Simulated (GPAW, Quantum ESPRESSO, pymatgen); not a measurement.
# HfV2: a ladder of relaxations against experiment, part 2 of 2

The experiment: a structure determination of HfV2 (Journal of the Less-Common Metals 15 13 1968; from the Crystallography Open Database) gives coordinates of symmetry Fd-3m and, in the standard setting, a = 7.3980 Å; the temperature isn't stated. Of 2 other database entries left by a screen for date, conditions and known doubts (one for each paper, copies merged, outliers from papers on other subjects dropped), 2 agree within 0.3 % on the edges; their volumes differ by -0.5 to +0.6 %. The runs start from another database entry of the same phase, one of these (a = 7.3870 Å). The calculations give a static lattice, without the thermal and zero-point expansion that the measured cell holds, so a cell somewhat smaller than measured can be the better one. How near does each level of theory come, and at what cost?

Plane-wave DFT relaxations.

So far, conv a (Å): step 2 (PBEsol, the base run (Quantum ESPRESSO, GBRV 1.5 ultrasoft)) 7.22; step 3 (LDA) 7.14; step 4 (vdW-DF-cx) 7.21; step 5 (rVV10) 7.33.

### 6. LDA (GPAW)

Level of this step: DFT, LDA, plane waves, GPAW's PAW setups, scalar-relativistic, ferromagnetic start, cell and ions relaxed at zero pressure, no thermal or zero-point expansion (GPAW).

Another program, GPAW, with other potentials tests how much of the LDA result belongs to the implementation.

Contents of run.py:

```python
from ase import Atoms
from ase.constraints import FixSymmetry
from ase.filters import FrechetCellFilter
from ase.optimize import BFGS
from ase.parallel import parprint
from gpaw import GPAW, PW, FermiDirac

atoms = Atoms(["Hf", "Hf", "V", "V", "V", "V"],
              cell=[[0.0, 3.6935, 3.6935], [3.6935, 0.0, 3.6935], [3.6935, 3.6935, 0.0]],
              scaled_positions=[[0.0, 0.0, 0.0], [0.25, 0.25, 0.25], [0.625, 0.625, 0.625], [0.125, 0.625, 0.625], [0.625, 0.625, 0.125], [0.625, 0.125, 0.625]],
              magmoms=[0.0, 0.0, 2.0, 2.0, 2.0, 2.0],
              pbc=True)
atoms.calc = GPAW(mode=PW(700), xc="LDA", kpts={"size": (8, 8, 8), "gamma": True},
                  occupations=FermiDirac(0.05), convergence={"density": 1e-6}, maxiter=150, txt="gpaw.txt")
atoms.set_constraint(FixSymmetry(atoms))
opt = BFGS(FrechetCellFilter(atoms), trajectory="relax.traj")
done = opt.run(fmax=0.01, steps=60)
parprint("converged:", done)
parprint("cell:", atoms.cell.cellpar().round(5))
parprint("pressure (GPa): %.3f" % (-atoms.get_stress()[:3].mean() * 160.21766))
```

Started as:

```
$ OMP_NUM_THREADS=1 mpirun -n 8 gpaw python run.py > run.log
```

What it wrote:

```text
Step     Time          Energy          fmax
BFGS:    0 --:--:--      -54.322012        1.445943
BFGS:    1 --:--:--      -54.407352        1.309261
BFGS:    2 --:--:--      -54.764985        0.149390
BFGS:    3 --:--:--      -54.769159        0.012994
BFGS:    4 --:--:--      -54.769188        0.000130
converged: True
cell: [ 5.05226  5.05226  5.05226 60.      60.      60.     ]
pressure (GPa): -0.001
```

Conventional cell: a = 7.1450 Å (-3.42 %); volume 15.198 Å³ an atom; the starting moments died out.

LDA (GPAW): volume error -9.9 %, against -10.3 % for LDA; the edges move by 0.13 % at most.

### 7. PBEsol-D3(BJ)

Semilocal functionals miss long-range dispersion, so an attractive term is added, which should shrink the cell.

Contents of pw.in:

```
&control
  calculation = 'vc-relax'
  pseudo_dir = './'
  outdir = './tmp'
  disk_io = 'none'
  tstress = .true.
  tprnfor = .true.
  forc_conv_thr = 3.89e-04
  etot_conv_thr = 1.0e-4
  nstep = 60
/
&system
  ibrav = 0
  nat = 6
  ntyp = 2
  ecutwfc = 40
  ecutrho = 240
  occupations = 'smearing'
  smearing = 'fd'
  degauss = 0.00367
  vdw_corr = 'dft-d3'
  dftd3_version = 4
  dftd3_threebody = .false.
  nspin = 2
  starting_magnetization(2) = 0.40
/
&electrons
  conv_thr = 3.0e-08
  mixing_beta = 0.4
  electron_maxstep = 120
/
&ions
/
&cell
  press_conv_thr = 0.15
/
ATOMIC_SPECIES
  Hf 178.490 hf_pbesol_v1.uspp.F.UPF
  V 50.941 v_pbesol_v1.4.uspp.F.UPF
CELL_PARAMETERS angstrom
  0.00000000 3.69350000 3.69350000
  3.69350000 0.00000000 3.69350000
  3.69350000 3.69350000 0.00000000
ATOMIC_POSITIONS crystal
  Hf 0.00000000 0.00000000 0.00000000
  Hf 0.25000000 0.25000000 0.25000000
  V 0.62500000 0.62500000 0.62500000
  V 0.12500000 0.62500000 0.62500000
  V 0.62500000 0.62500000 0.12500000
  V 0.62500000 0.12500000 0.62500000
K_POINTS automatic
  8 8 8 0 0 0
```

Started as:

```
$ OMP_NUM_THREADS=1 mpirun -n 8 pw.x -nk 8 -in pw.in > pw.x.log
```

What it wrote:

```text
[banner, memory and clock lines left out]
Program PWSCF v.7.5 starts

          URL

     Message from routine setup:
     using ibrav=0 with symmetry is DISCOURAGED, use correct ibrav instead

     G-vector sticks info

     bravais-lattice index     =            0
     lattice parameter (alat)  =       9.8708  a.u.
     unit-cell volume          =     680.0501 (a.u.)^3
     number of atoms/cell      =            6
[...]
[... timings left out ...]
Note: The following floating-point exceptions are signalling: IEEE_UNDERFLOW_FLAG
Note: The following floating-point exceptions are signalling: IEEE_UNDERFLOW_FLAG
Note: The following floating-point exceptions are signalling: IEEE_UNDERFLOW_FLAG
[...]
Note: The following floating-point exceptions are signalling: IEEE_UNDERFLOW_FLAG
Note: The following floating-point exceptions are signalling: IEEE_UNDERFLOW_FLAG
[key lines of the parts left out:]
!    total energy              =    -897.26558705 Ry
total magnetization       =    -0.00 Bohr mag/cell
the Fermi energy is    16.8954 ev
convergence has been achieved in  23 iterations
```

Wall time 3.9 min (8 MPI ranks); peak memory 1.3 GiB; 31 min of CPU time.

Conventional cell: a = 7.1191 Å (-3.77 %); volume 15.033 Å³ an atom; the starting moments died out.

PBEsol-D3(BJ): volume error -10.9 %, against -7.1 % for PBEsol; the edges move by 1.36 % at most.

### 8. All runs together

```csv
run,Δa (%),ΔV (%),wall time
PBEsol,-2.44,-7.1,3.8 min
LDA,-3.55,-10.3,4.4 min
vdW-DF-cx,-2.49,-7.3,4.4 min
rVV10,-0.86,-2.5,4.9 min
LDA (GPAW),-3.42,-9.9,–
PBEsol-D3(BJ),-3.77,-10.9,3.9 min
```

Quantum ESPRESSO times are on 8 MPI ranks of Arm Neoverse V2, shared host.

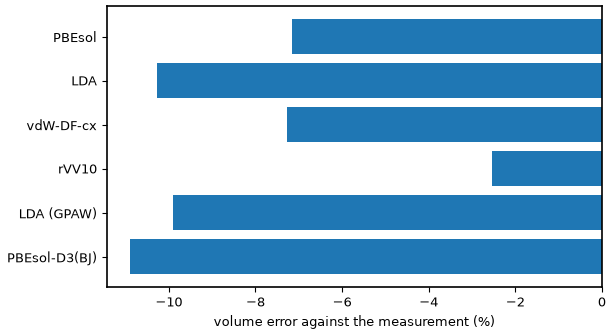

Volume error of each run; bars to the left are cells smaller than measured.

### 9. Outcome

```json
{
 "measured volume": "16.871 Å³ an atom",
 "range over the levels shown, base settings": "-10.9 to -2.5 %",
 "a, rVV10": "7.3347 Å (measured 7.3980 Å)"
}
```

**Reading.** Among the levels shown here at base settings, second runs of a level in another program or with other potentials apart, nearest the measured volume is rVV10 (-2.5 %) and furthest PBEsol-D3(BJ) (-10.9 %). Thermal and zero-point motion add to the measured volume, from a few tenths of a percent in stiff or open networks to a few percent in soft salts, soft metals and crystals of the lightest elements, and a static lattice lacks it, so the fair target lies somewhat below the measured value, by an amount that wasn't calculated. The other entries differ from the reference by up to 0.6 % in volume. The order among levels that lie close together is therefore not settled, and convergence was looked at for the base level at most. PBEsol adds 3.1 points of volume to LDA, and both lie below the measurement. Dispersion changes the volume by -3.7 points in PBEsol-D3(BJ). LDA (GPAW) lands +0.4 points from the LDA run in Quantum ESPRESSO; its own cutoff and mesh weren't tested. No run shown here has spin-orbit coupling, which can matter for elements this heavy. Among the Quantum ESPRESSO levels shown, wall times run from 3.8 min (PBEsol) to 4.9 min (rVV10); they depend on the number of relaxation steps and on a shared host as well as on the functional. The series held 10 more runs that this account leaves out, of which 2 used unsound settings on purpose and 2 others didn't finish. Their results may lie outside the ranges given here.

[Logs are printed without paths, hosts, clocks, repeated set-up lines and the standing remarks that a program may print on its own settings, such as how far it seeks lower states.]

[Hosts, paths, dates, database ids (printed as entryN), source tags and the programs' standing remarks are cut or masked in the printed files.]

[Quantum ESPRESSO's closing line is left out.]
